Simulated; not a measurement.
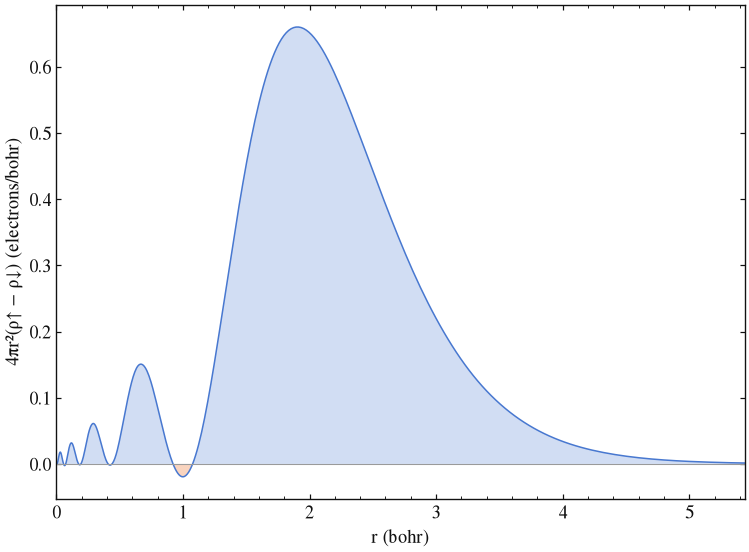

The francium ion Fr²⁺; electrons: [Xe] 4f14 5d10 6s2 6p5 (high spin). The calculation used the in-house radial solver at this level: scalar-relativistic Kohn-Sham, Slater X-alpha with alpha = 0.667, spin-polarised, spherical densities, point nucleus.

The plot shows the radial spin density.

Describe it and give its main numbers.

The curve integrates to 1 unpaired electron, held by 6p (+1). Its largest value, 0.660 electrons/bohr, lies near r = 1.9 bohr. Regions of the opposite sign hold 0.0021 electrons in all, from the polarisation of filled shells.

Time and hardware: the run behind this needed 0.41 s of wall time on one thread (processor not recorded).
